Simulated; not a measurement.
Ag: geometry relaxation (part 1 of 2)

Ag (P6₃/mmc, 4 atoms in the cell), computed with DFT PBEsol, scalar-relativistic, plane waves, PAW, no spin polarisation.

The structure derives from an entry of the Crystallography Open Database. It belongs to a series of runs on one base structure; here: cell and atoms relaxed tightly for response. Figures and captions count atoms from 1; the log counts them from 0 in places.

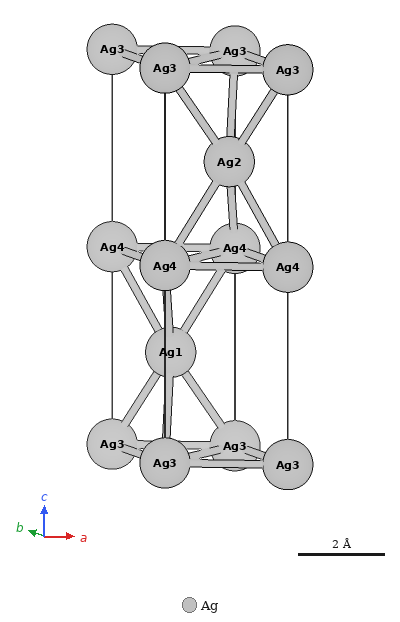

Fig. 1: The starting structure (ball-and-stick view of the cell of the calculation, seen slightly off an axis; atoms are numbered from 1 in the order of the input).

### The input
```yaml
crystal:
  lattice:
    - [2.8709531685, 0.0, 0.0]
    - [-1.4354765843, 2.486318377, 0.0]
    - [0.0, 0.0, 9.3380588694]
  atoms:
    - { symbol: Ag, position: [0.3333333333, 0.6666666667, 0.25] }
    - { symbol: Ag, position: [0.6666666667, 0.3333333333, 0.75] }
    - { symbol: Ag, position: [0.0, 0.0, 0.0] }
    - { symbol: Ag, position: [0.0, 0.0, 0.5] }
basis:
  ecutwfc: 420
kpoints:
  mp_grid: { grid: [18, 18, 4] }
hamiltonian:
  xc: pbesol
scf:
  occupations: { method: fermi_dirac, width: 0.15 }
output:
  forces: true
  stress: true
  eigenvalues: true
relax:
  adjacent_minimum: "off"
  f_tol: 0.001
  max_steps: 60
  cell: { stress_tol: 0.01 }
```

Machine: 1 thread of Intel Xeon (Granite Rapids), 32 GiB of memory available, shared host.

Launch command:
```bash
dft run input.yaml --threads 1 --pin off --max-ram 3072MiB --backend cpu --events-out ev --progress --plain --runs-dir out
```

### What the program printed
```
band count auto-derived: 47 (N_el = 76.0; filled up to band 38; 46 by the electrons, moments and atoms)
Engine: dft, x86_64-unknown-linux-gnu
Pseudopotentials: kind: paw
Pseudopotential: Ag, paw, valence charge 19, recommended cutoff 420 eV (normal), Ag.paw
Functional definition: PBEsol
  exchange = pbesol_x
  correlation = pbesol_c
Crystal: 4 atoms, lattice volume = 66.656 Å³
Basis set: ecut = 420 eV, 1315 PW (Γ), exchange–correlation on 40×40×128 points (8 copies of the dense FFT grid, shifted against one another)
Bands: 47, of which v1, the nominal top of the filled ones, is band 38 counted from 1 (37 counted from 0)
Symmetry: 24 space group operations
Space group: P63/mmc (ITA 194), of the structure as read, at distance tolerance 4.1e-5 Å
k-points: 111 of 1296
Non-local potential: Ag, projectors of the file, l = 0: 3, l = 1: 2, l = 2: 2, l = 3: 1
PAW form: soft (Blöchl's): semilocal exchange-correlation on the pseudo side does not see the compensation charge
PAW frozen core: Ag, regenerated for the run's functional, and the local potential with it (the file was generated under x = pbe(κ = 0.804, μ = 0.2195149727645171), c = pbe(β = 0.06672455060314922))
PAW one-centre angular grid: Ag, 590 points (default); XC on 64 Gauss nodes
Initial density: superposition of atomic densities (neutral atoms: chi_scale 0, normalization atom), corrected by the library's trained network
Initial wavefunctions: pseudopotential atomic-orbital guess
Functional: x = pbesol(κ = 0.804, μ = 0.12345679012345678), c = pbesol(β = 0.046)
SCF iter   1: F=—  HF=-30089.035893 eV  |F-HF|=—  |Δ(HF+E_count)|=         —  Δρ=1.02e-2  dr2=6.38e-2  ethr=1.77e-3  ⟨swp⟩=5.4  Hψ=16671  notcnv=0  defer=126
preconditioner: auto → Kerker (q_TF=auto, 2.789 Å⁻¹)  [metal: Δε(μ)=0.027 eV  Ē_g=11.934 eV  σ=0.150 eV  W_gap=0.05  n_scr=26 (ndim 8)  ℏωp=30.2 eV  f_vac=0.000  D(μ)=1.10/eV (n_scr^D=4)]
SCF iter   2: F=—  HF=-30089.019453 eV  |F-HF|=—  |Δ(HF+E_count)|=   1.64e-2  Δρ=2.75e-3  dr2=4.60e-3  ethr=8.39e-5  ⟨swp⟩=2.9  Hψ=9635  notcnv=0  defer=136
SCF iter   3: F=—  HF=-30089.018184 eV  |F-HF|=—  |Δ(HF+E_count)|=   1.27e-3  Δρ=1.08e-3  dr2=4.06e-4  ethr=6.05e-6  ⟨swp⟩=2.1  Hψ=6647  notcnv=0  defer=136
SCF iter   4: F=—  HF=-30089.018131 eV  |F-HF|=—  |Δ(HF+E_count)|=   5.35e-5  Δρ=1.51e-4  dr2=7.99e-6  ethr=5.35e-7  ⟨swp⟩=2.7  Hψ=9873  notcnv=0  defer=136
SCF iter   5: F=—  HF=-30089.018140 eV  |F-HF|=—  |Δ(HF+E_count)|=   9.10e-6  Δρ=3.67e-5  dr2=1.10e-6  ethr=1.05e-8  ⟨swp⟩=2.6  Hψ=9693  notcnv=0  defer=136
SCF iter   6: F=—  HF=-30089.018140 eV  |F-HF|=—  |Δ(HF+E_count)|=   1.04e-7  Δρ=1.74e-5  dr2=1.68e-7  ethr=1.45e-9  ⟨swp⟩=2.2  Hψ=7369  notcnv=0  defer=136
SCF iter   7: F=-30089.018139 eV  HF=-30089.018139 eV  |F-HF|=8.80e-9  |Δ(HF+E_count)|=   3.71e-8  Δρ=3.87e-6  dr2=1.51e-8  ethr=1.32e-10  ⟨swp⟩=8.7  Hψ=20362  notcnv=0
SCF 1 converged in 7 iterations: F = -30089.018139 eV  dr2 = 1.51e-8
  greatest PAW one-centre occupation: 1.001 electrons in one spin orbital (limit 2), on the Ag atom at site 1 (counted from 0), in its partial waves of l = 0
relax step   1: F+E_penalty+E_count = -30089.01813947 eV  Δ(F+E_penalty+E_count) = +0.000e0 eV  max|allowed force component| = 6.939e-18 eV/Å  Δτ_max = 0.0000 Å  P = +0.098 GPa  Ω = 66.656 Å³  (7 SCF iters, dr2 threshold 1.00e-7 eV, accepted)
Crystal: 4 atoms, lattice volume = 66.763 Å³
Initial density: handed on by an earlier stage of this run
Initial wavefunctions: those handed on with the density
iter 1 solved again at ethr=1.53e-7 eV; its pass at ethr=3.10e-3 eV (dr2=1.16e-4 eV) is discarded
SCF iter   1: F=—  HF=-30089.018531 eV  |F-HF|=—  |Δ(HF+E_count)|=         —  Δρ=2.48e-4  dr2=2.82e-5  ethr=1.53e-7  ⟨swp⟩=2.1  Hψ=20858  notcnv=0
preconditioner: auto → Kerker (q_TF=auto, 2.788 Å⁻¹)  [metal: Δε(μ)=0.033 eV  Ē_g=11.996 eV  σ=0.150 eV  W_gap=0.05  n_scr=26 (ndim 8)  ℏωp=30.1 eV  f_vac=0.000  D(μ)=1.11/eV (n_scr^D=4)]
SCF iter   2: F=—  HF=-30089.018521 eV  |F-HF|=—  |Δ(HF+E_count)|=   1.01e-5  Δρ=1.27e-4  dr2=5.60e-6  ethr=3.71e-8  ⟨swp⟩=2.7  Hψ=7867  notcnv=0
SCF iter   3: F=—  HF=-30089.018520 eV  |F-HF|=—  |Δ(HF+E_count)|=   7.41e-7  Δρ=3.78e-5  dr2=5.38e-7  ethr=7.37e-9  ⟨swp⟩=1.1  Hψ=5493  notcnv=0
SCF iter   4: F=-30089.018520 eV  HF=-30089.018520 eV  |F-HF|=2.37e-9  |Δ(HF+E_count)|=   5.43e-8  Δρ=7.43e-6  dr2=2.23e-8  ethr=5.26e-10  ⟨swp⟩=4.2  Hψ=16216  notcnv=0
SCF 2 converged in 4 iterations: F = -30089.018520 eV  dr2 = 2.23e-8
relax step   2: F+E_penalty+E_count = -30089.01851990 eV  Δ(F+E_penalty+E_count) = -3.804e-4 eV  max|allowed force component| = 1.735e-18 eV/Å  Δτ_max = 0.0000 Å  P = -0.091 GPa  Ω = 66.763 Å³  energy of the carried Pulay correction = -2.994e-5 eV  (4 SCF iters, dr2 threshold 4.00e-7 eV, accepted)
Crystal: 4 atoms, lattice volume = 66.683 Å³
iter 1 solved again at ethr=1.07e-8 eV; its pass at ethr=3.10e-3 eV (dr2=8.17e-6 eV) is discarded
SCF iter   1: F=—  HF=-30089.018559 eV  |F-HF|=—  |Δ(HF+E_count)|=         —  Δρ=1.32e-4  dr2=1.26e-5  ethr=1.07e-8  ⟨swp⟩=2.0  Hψ=20204  notcnv=0
preconditioner: auto → Kerker (q_TF=auto, 2.788 Å⁻¹)  [metal: Δε(μ)=0.034 eV  Ē_g=12.004 eV  σ=0.150 eV  W_gap=0.06  n_scr=26 (ndim 8)  ℏωp=30.2 eV  f_vac=0.000  D(μ)=1.11/eV (n_scr^D=4)]
SCF iter   2: F=—  HF=-30089.018552 eV  |F-HF|=—  |Δ(HF+E_count)|=   6.95e-6  Δρ=5.20e-5  dr2=1.67e-6  ethr=1.07e-8  ⟨swp⟩=2.0  Hψ=7423  notcnv=0
SCF iter   3: F=—  HF=-30089.018552 eV  |F-HF|=—  |Δ(HF+E_count)|=   4.30e-7  Δρ=2.15e-5  dr2=2.04e-7  ethr=2.20e-9  ⟨swp⟩=2.1  Hψ=7047  notcnv=0
SCF iter   4: F=-30089.018552 eV  HF=-30089.018552 eV  |F-HF|=6.04e-10  |Δ(HF+E_count)|=   1.66e-8  Δρ=3.64e-6  dr2=4.98e-9  ethr=2.95e-11  ⟨swp⟩=2.5  Hψ=19713  notcnv=0
SCF 3 converged in 4 iterations: F = -30089.018552 eV  dr2 = 4.98e-9
relax step   3: F+E_penalty+E_count = -30089.01855197 eV  Δ(F+E_penalty+E_count) = -3.207e-5 eV  max|allowed force component| = 6.939e-18 eV/Å  Δτ_max = 0.0000 Å  P = +0.050 GPa  Ω = 66.683 Å³  energy of the carried Pulay correction = -7.577e-6 eV  (4 SCF iters, dr2 threshold 2.24e-8 eV, accepted)
Crystal: 4 atoms, lattice volume = 66.711 Å³
iter 1 solved again at ethr=1.59e-9 eV; its pass at ethr=3.10e-3 eV (dr2=1.21e-6 eV) is discarded
SCF iter   1: F=—  HF=-30089.018553 eV  |F-HF|=—  |Δ(HF+E_count)|=         —  Δρ=4.79e-5  dr2=1.61e-6  ethr=1.59e-9  ⟨swp⟩=2.0  Hψ=20207  notcnv=0
preconditioner: auto → Kerker (q_TF=auto, 2.788 Å⁻¹)  [metal: Δε(μ)=0.033 eV  Ē_g=12.001 eV  σ=0.150 eV  W_gap=0.05  n_scr=26 (ndim 8)  ℏωp=30.2 eV  f_vac=0.000  D(μ)=1.11/eV (n_scr^D=4)]
SCF iter   2: F=—  HF=-30089.018549 eV  |F-HF|=—  |Δ(HF+E_count)|=   4.12e-6  Δρ=1.87e-5  dr2=2.06e-7  ethr=1.59e-9  ⟨swp⟩=2.0  Hψ=7331  notcnv=0
SCF iter   3: F=—  HF=-30089.018549 eV  |F-HF|=—  |Δ(HF+E_count)|=   5.66e-8  Δρ=7.50e-6  dr2=2.51e-8  ethr=2.71e-10  ⟨swp⟩=2.2  Hψ=6958  notcnv=0
SCF iter   4: F=-30089.018549 eV  HF=-30089.018549 eV  |F-HF|=2.44e-10  |Δ(HF+E_count)|=   2.23e-9  Δρ=1.59e-6  dr2=8.47e-10  ethr=1.14e-11  ⟨swp⟩=3.8  Hψ=14638  notcnv=0
SCF 4 converged in 4 iterations: F = -30089.018549 eV  dr2 = 8.47e-10
relax step   4: F+E_penalty+E_count = -30089.01854929 eV  Δ(F+E_penalty+E_count) = +2.686e-6 eV  max|allowed force component| = 2.342e-17 eV/Å  Δτ_max = 0.0000 Å  P = -0.000 GPa  Ω = 66.711 Å³  energy of the carried Pulay correction = -1.549e-5 eV  (4 SCF iters, dr2 threshold 8.63e-9 eV, accepted)
Initial wavefunctions: pseudopotential atomic-orbital guess (no wavefunctions were taken with the density)
iter 1 solved again at ethr=9.24e-10 eV; its pass at ethr=3.10e-3 eV (dr2=7.02e-7 eV) is discarded
SCF iter   1: F=—  HF=-30089.018566 eV  |F-HF|=—  |Δ(HF+E_count)|=         —  Δρ=8.11e-6  dr2=7.95e-9  ethr=9.24e-10  ⟨swp⟩=4.0  Hψ=33570  notcnv=0
preconditioner: auto → Kerker (q_TF=auto, 2.788 Å⁻¹)  [metal: Δε(μ)=0.033 eV  Ē_g=12.001 eV  σ=0.150 eV  W_gap=0.06  n_scr=26 (ndim 8)  ℏωp=30.2 eV  f_vac=0.000  D(μ)=1.11/eV (n_scr^D=4)]
SCF iter   2: F=—  HF=-30089.018563 eV  |F-HF|=—  |Δ(HF+E_count)|=   3.74e-6  Δρ=4.20e-6  dr2=2.11e-9  ethr=1.05e-11  ⟨swp⟩=2.0  Hψ=9428  notcnv=0
SCF iter   3: F=—  HF=-30089.018563 eV  |F-HF|=—  |Δ(HF+E_count)|=   1.40e-9  Δρ=3.66e-7  dr2=3.95e-11  ethr=2.77e-12  ⟨swp⟩=2.9  Hψ=9828  notcnv=0
SCF iter   4: F=—  HF=-30089.018563 eV  |F-HF|=—  |Δ(HF+E_count)|=  2.55e-11  Δρ=1.31e-7  dr2=7.01e-12  ethr=1.00e-12  ⟨swp⟩=1.0  Hψ=5217  notcnv=0
SCF iter   5: F=-30089.018563 eV  HF=-30089.018563 eV  |F-HF|=3.64e-12  |Δ(HF+E_count)|=  3.64e-12  Δρ=5.30e-8  dr2=1.52e-12  ethr=1.00e-12  ⟨swp⟩=5.4  Hψ=18628  notcnv=0
SCF 5 converged in 5 iterations: F = -30089.018563 eV  dr2 = 1.52e-12
relax step   5: F+E_penalty+E_count = -30089.01856255 eV  Δ(F+E_penalty+E_count) = -1.326e-5 eV  max|allowed force component| = 1.793e-17 eV/Å  Δτ_max = 0.0000 Å  P = -0.000 GPa  Ω = 66.711 Å³  stress off target by 1.51e-3 GPa  SCF on the basis re-selected at this cell (its energy is not comparable with the rows above)  (5 SCF iters)
```

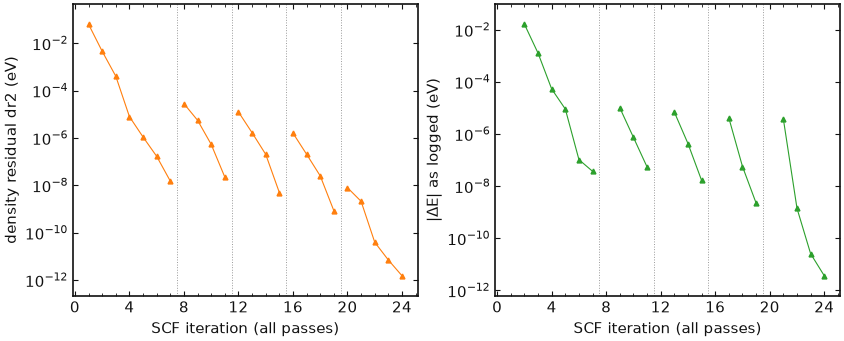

Fig. 2: Convergence of the self-consistent field: density residual dr2 and size of the energy change against the SCF iteration. The dotted lines part the SCF passes of the relaxation: geometry steps, rejected trials and re-solves on a re-selected basis. The 5 passes take 4 to 7 iterations each, 24 in all.

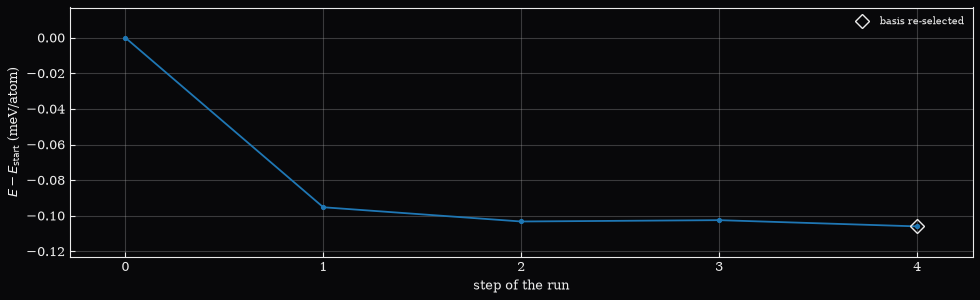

Fig. 3: Progress of the relaxation, step by step (the first geometry is step 0 here and step 1 in the log). After 3 geometry steps the energy has fallen by 0.1 meV per atom. All forces vanish by symmetry, so only the cell relaxes. The pressure goes from 0.10 to 0.00 GPa. The atoms keep their places relative to the cell (all moves are under 0.005 Å). A last SCF at the same geometry on a re-selected plane-wave basis shifts the energy by next to nothing (0.0 meV per atom).

Timing: the PBEsol cell relaxation behind this (4 atoms in its input) took 30 s on one thread of Intel Xeon 6975P-C (Granite Rapids). The machine was shared, and the program was a development build.
